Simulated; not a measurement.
# LiAs+ (sextet): from Hartree-Fock to the top rungs, cc-pVTZ

Aim: climb from Hartree-Fock through coupled cluster for LiAs+ (sextet) at one geometry and basis, and see what each rung misses.

The runs use an electronic-structure code, Gaussian basis; cc-pVTZ, core rule «outside noble gas», up to 15 orbitals frozen.

To be run: UHF; CCSD(T) on ROHF; CCSD(T) on UHF; BCCD(T) on ROHF; CISD; CCSDT(Q) on ROHF; CCSDT(Q) on UHF; Full CI; Full CI in the symmetry of the determinant.

18 further runs of the same task are left out: 7 for a known fault of the program, 4 that didn't finish, 7 set aside as unsound or not needed.

### Step 1. The geometry

The geometry is a PBE0/def2-TZVP stationary point (not a proven minimum) of the parent state, kept for this charge and spin. No spin-orbit coupling is included. The filled d shell of As may be among the frozen orbitals whatever the setting's name suggests; the logs give the count.

2 atoms, charge 1, spin multiplicity 6.

Atoms are counted from 1 here; the program's logs count them from 0.

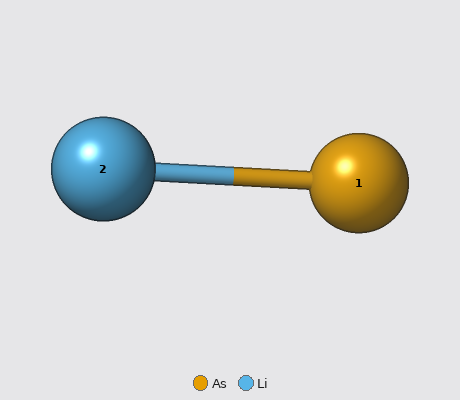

The geometry (arsenic amber, lithium blue); atoms are numbered from 1 in the order of the file.

Geometry (Å):

```
As    0.00000    0.00000    0.00000
Li    0.00000    0.00000    2.74550
```

In the tables R marks a restricted open-shell determinant and U an unrestricted one; energies count from the table's Hartree-Fock row.

### Step 2. UHF

File in.yaml:

```yaml
crystal:
  periodic: [false, false, false]
  atoms:
    - {symbol: As, position_ang: [0.000000, 0.000000, 0.000000]}
    - {symbol: Li, position_ang: [0.000000, 0.000000, 2.745500]}
basis:
  gaussian: {orbitals: cc-pVTZ}
total_charge: 1
magnetization: {spin_polarized: true, initial_magnetization: 5}
hamiltonian: {xc: hf}
output: {orbitals: {seedname: orbitals}}
```

Started as:

```sh
$ dft run in.yaml --threads 1 --pin off --events-out ev --progress --plain --max-ram 2393MiB
```

Output:

```text
Functional definition: HF
  name "HF"
  cite "Fock, Z. Phys. 61, 126 (1930) doi:10.1007/BF01340294"
  parent pbe
  exchange = exact_x
  correlation = 0
618 factors; their error is unknown
mean field evaluation 1: about -60981.8631 eV, gradient 4.6e0 eV
mean field evaluation 2: about -60982.0988 eV, gradient 1.2e0 eV
mean field evaluation 4: about -60982.1325 eV, gradient 2.0e-1 eV
mean field evaluation 8: about -60983.8731 eV, gradient 3.4e-2 eV
mean field evaluation 16: about -60983.4527 eV, gradient 1.2e0 eV
mean field -60983.87312146 eV, -2241.1160008599 hartree, gradient 2.5e-5 eV, S^2 8.751862; 0 other end points of the search recorded, 0 dependent functions left out
reference -60983.87312146 eV, -2241.1160008599 hartree; 20, 15 occupied and 53, 58 virtual orbitals, 618 factors
Total energy: -60983.87312146 eV, -2241.1160008599 hartree
```

It took 1.1 s on 1 thread of Arm Neoverse V1, shared host.

From the report: ⟨S²⟩ of the determinant 8.752 (pure sextet: 8.75).

### Step 3. CCSD(T) on ROHF

File in.yaml:

```yaml
crystal:
  periodic: [false, false, false]
  atoms:
    - {symbol: As, position_ang: [0.000000, 0.000000, 0.000000]}
    - {symbol: Li, position_ang: [0.000000, 0.000000, 2.745500]}
basis:
  gaussian: {orbitals: cc-pVTZ}
total_charge: 1
magnetization: {spin_polarized: false, initial_magnetization: 5}
correlation: {method: ccsd_t, electrons: outside_noble_gas}
output: {forces: true}
```

Same command.

Output:

```text
Functional definition: HF
  name "HF"
  cite "Fock, Z. Phys. 61, 126 (1930) doi:10.1007/BF01340294"
  parent pbe
  exchange = exact_x
  correlation = 0
446 factors; integrals over basis functions are off by at most 1.7e-3 eV
mean field evaluation 1: about -60982.8054 eV, gradient 8.2e0 eV
mean field evaluation 2: about -60982.8127 eV, gradient 8.2e0 eV
mean field evaluation 4: about -60983.8029 eV, gradient 9.8e-1 eV
mean field evaluation 8: about -60983.8129 eV, gradient 9.2e-3 eV
mean field evaluation 16: about -60983.7980 eV, gradient 2.3e-1 eV
mean field evaluation 32: about -60982.6723 eV, gradient 1.1e-2 eV
mean field evaluation 64: about -60979.5164 eV, gradient 2.7e-3 eV
mean field evaluation 96: about -60981.3739 eV, gradient 2.7e-2 eV
mean field -60983.81288307 eV, -2241.1137871397 hartree, gradient 1.7e-6 eV, S^2 8.750000; 4 other end points of the search recorded, 0 dependent functions left out
mean field evaluation 128: about -60983.2935 eV, gradient 2.4e0 eV
determinant -60983.81288307 eV, -2241.1137871397 hartree, with singles and doubles -60984.61796597 eV, -2241.1433733907 hartree
determinant -60982.67231805 eV, -2241.0718721484 hartree, with singles and doubles -60983.47164863 eV, -2241.1012470053 hartree
determinant -60981.37375557 eV, -2241.0241508573 hartree, with singles and doubles -60982.22866379 eV, -2241.0555681550 hartree
15 core orbitals not correlated: weight in the atoms' cores, before any rotation towards them, 1.000 or more for the frozen orbitals, at most 0.000 for the correlated occupied ones
reference -60983.81288307 eV, -2241.1137871397 hartree; 5, 0 occupied and 53, 58 virtual orbitals, 446 factors
second order -0.62506147 eV of doubles, -0.00000013 eV of singles
cycle   1  -0.81768292 eV  change   -1.1e-1 eV  update   1.3e-2
cycle   2  -0.82623338 eV  change   -8.6e-3 eV  update   4.7e-3
cycle   3  -0.82829989 eV  change   -2.1e-3 eV  update   2.0e-3
cycle   4  -0.82816685 eV  change    1.3e-4 eV  update   7.8e-4
cycle   5  -0.82822487 eV  change   -5.8e-5 eV  update   2.0e-4
cycle   6  -0.82826044 eV  change   -3.6e-5 eV  update   4.2e-5
cycle   7  -0.82826228 eV  change   -1.8e-6 eV  update   1.5e-5
cycle   8  -0.82826134 eV  change    9.3e-7 eV  update   5.5e-6
cycle   9  -0.82826172 eV  change   -3.8e-7 eV  update   2.0e-6
cycle  10  -0.82826181 eV  change   -8.9e-8 eV  update   3.9e-7
perturbative correction -0.01226345 eV, -0.0004506733 hartree
the calculation of the forces begins
Total energy: -60984.65340833 eV, -2241.1446758732 hartree
Atom 0 at     0.000000     0.000000     0.000000 Å, force    -0.000000    -0.000000    -2.089776 eV/Å
Atom 1 at     0.000000     0.000000     2.745500 Å, force     0.000000     0.000000     2.089776 eV/Å
Dipole moment:    -0.000000     0.000000     0.090035 e Å
```

Wall time 6.5 s (1 thread of Arm Neoverse V1, shared host).

From the report: correlation -0.8405 eV; T1 0.016; largest double amplitude 0.02.

### Step 4. CCSD(T) on UHF

Edit in.yaml of step 3 so:

```diff
@@ -8,3 +8,3 @@
 total_charge: 1
-magnetization: {spin_polarized: false, initial_magnetization: 5}
+magnetization: {spin_polarized: true, initial_magnetization: 5}
 correlation: {method: ccsd_t, electrons: outside_noble_gas}
```

Same command.

Output:

```text
Functional definition: HF
  name "HF"
  cite "Fock, Z. Phys. 61, 126 (1930) doi:10.1007/BF01340294"
  parent pbe
  exchange = exact_x
  correlation = 0
446 factors; integrals over basis functions are off by at most 1.7e-3 eV
mean field evaluation 1: about -60983.5907 eV, gradient 4.7e0 eV
mean field evaluation 2: about -60983.5999 eV, gradient 4.7e0 eV
mean field evaluation 4: about -60983.8661 eV, gradient 4.5e-1 eV
mean field evaluation 8: about -60983.8737 eV, gradient 3.5e-3 eV
mean field evaluation 16: about -60983.8589 eV, gradient 2.0e-1 eV
mean field evaluation 32: about -60982.7300 eV, gradient 4.8e-3 eV
mean field evaluation 64: about -60981.4334 eV, gradient 7.2e-3 eV
mean field -60983.87369128 eV, -2241.1160218004 hartree, gradient 2.2e-6 eV, S^2 8.751862; 4 other end points of the search recorded, 0 dependent functions left out
determinant -60983.87369128 eV, -2241.1160218004 hartree, with singles and doubles -60984.67440757 eV, -2241.1454475812 hartree
determinant -60982.73000239 eV, -2241.0739920088 hartree, with singles and doubles -60983.52532060 eV, -2241.1032194138 hartree
determinant -60981.43335783 eV, -2241.0263412000 hartree, with singles and doubles -60982.28388379 eV, -2241.0575974527 hartree
15 core orbitals not correlated: weight in the atoms' cores, before any rotation towards them, 1.000 or more for the frozen orbitals, at most 0.000 for the correlated occupied ones
reference -60983.87369128 eV, -2241.1160218004 hartree; 5, 0 occupied and 53, 58 virtual orbitals, 446 factors
second order -0.62147848 eV of doubles, -0.00000000 eV of singles
cycle   1  -0.81333458 eV  change   -1.1e-1 eV  update   1.3e-2
cycle   2  -0.82185721 eV  change   -8.5e-3 eV  update   4.7e-3
cycle   3  -0.82391316 eV  change   -2.1e-3 eV  update   2.0e-3
cycle   4  -0.82378177 eV  change    1.3e-4 eV  update   7.8e-4
cycle   5  -0.82383933 eV  change   -5.8e-5 eV  update   2.0e-4
cycle   6  -0.82387458 eV  change   -3.5e-5 eV  update   4.2e-5
cycle   7  -0.82387642 eV  change   -1.8e-6 eV  update   1.5e-5
cycle   8  -0.82387547 eV  change    9.4e-7 eV  update   5.4e-6
cycle   9  -0.82387588 eV  change   -4.1e-7 eV  update   2.0e-6
cycle  10  -0.82387594 eV  change   -6.2e-8 eV  update   3.9e-7
perturbative correction -0.01212642 eV, -0.0004456376 hartree
the calculation of the forces begins
Total energy: -60984.70969364 eV, -2241.1467443205 hartree
Atom 0 at     0.000000     0.000000     0.000000 Å, force    -0.000000    -0.000000    -2.088976 eV/Å
Atom 1 at     0.000000     0.000000     2.745500 Å, force     0.000000     0.000000     2.088976 eV/Å
Dipole moment:    -0.000000     0.000000     0.089517 e Å
```

Wall time 6.5 s (1 thread of Arm Neoverse V1, shared host).

From the report: ⟨S²⟩ of the determinant 8.752 (pure sextet: 8.75); correlation -0.8360 eV; T1 0.016; largest double amplitude 0.02.

### Step 5. BCCD(T) on ROHF

File in.yaml:

```yaml
crystal:
  periodic: [false, false, false]
  atoms:
    - {symbol: As, position_ang: [0.000000, 0.000000, 0.000000]}
    - {symbol: Li, position_ang: [0.000000, 0.000000, 2.745500]}
basis:
  gaussian: {orbitals: cc-pVTZ}
total_charge: 1
magnetization: {spin_polarized: false, initial_magnetization: 5}
correlation: {method: bccd_t, electrons: outside_noble_gas}
```

Launched as before.

Output:

```text
Functional definition: HF
  name "HF"
  cite "Fock, Z. Phys. 61, 126 (1930) doi:10.1007/BF01340294"
  parent pbe
  exchange = exact_x
  correlation = 0
446 factors; integrals over basis functions are off by at most 1.7e-3 eV
mean field evaluation 1: about -60982.8054 eV, gradient 8.2e0 eV
mean field evaluation 2: about -60982.8127 eV, gradient 8.2e0 eV
mean field evaluation 4: about -60983.8029 eV, gradient 9.8e-1 eV
mean field evaluation 8: about -60983.8129 eV, gradient 9.2e-3 eV
mean field evaluation 16: about -60983.7980 eV, gradient 2.3e-1 eV
mean field evaluation 32: about -60982.6723 eV, gradient 1.1e-2 eV
mean field evaluation 64: about -60979.5164 eV, gradient 2.7e-3 eV
mean field evaluation 96: about -60981.3739 eV, gradient 2.7e-2 eV
mean field -60983.81288307 eV, -2241.1137871397 hartree, gradient 1.7e-6 eV, S^2 8.750000; 4 other end points of the search recorded, 0 dependent functions left out
mean field evaluation 128: about -60983.2935 eV, gradient 2.4e0 eV
determinant -60983.81288307 eV, -2241.1137871397 hartree, with singles and doubles -60984.61796597 eV, -2241.1433733907 hartree
determinant -60982.67231805 eV, -2241.0718721484 hartree, with singles and doubles -60983.47164863 eV, -2241.1012470053 hartree
determinant -60981.37375557 eV, -2241.0241508573 hartree, with singles and doubles -60982.22866379 eV, -2241.0555681550 hartree
15 core orbitals not correlated: weight in the atoms' cores, before any rotation towards them, 1.000 or more for the frozen orbitals, at most 0.000 for the correlated occupied ones
reference -60983.81288307 eV, -2241.1137871397 hartree; 5, 0 occupied and 53, 58 virtual orbitals, 446 factors
second order -0.62506147 eV of doubles, -0.00000013 eV of singles
cycle   1  -0.81841855 eV  change   -1.1e-1 eV  update   1.3e-2
cycle   2  -0.82653269 eV  change   -8.1e-3 eV  update   4.7e-3
cycle   3  -0.82813054 eV  change   -1.6e-3 eV  update   2.0e-3
cycle   4  -0.82773711 eV  change    3.9e-4 eV  update   8.1e-4
cycle   5  -0.82772145 eV  change    1.6e-5 eV  update   2.1e-4
cycle   6  -0.82776382 eV  change   -4.2e-5 eV  update   4.7e-5
cycle   7  -0.82776549 eV  change   -1.7e-6 eV  update   1.6e-5
cycle   8  -0.82776343 eV  change    2.1e-6 eV  update   6.1e-6
perturbative correction -0.01275036 eV, -0.0004685671 hartree
Total energy: -60984.65339685 eV, -2241.1446754517 hartree
```

Wall time 3.5 s (1 thread of Arm Neoverse V1, shared host).

From the report: correlation -0.8405 eV; largest double amplitude 0.03.

[end of part 1 of 2]
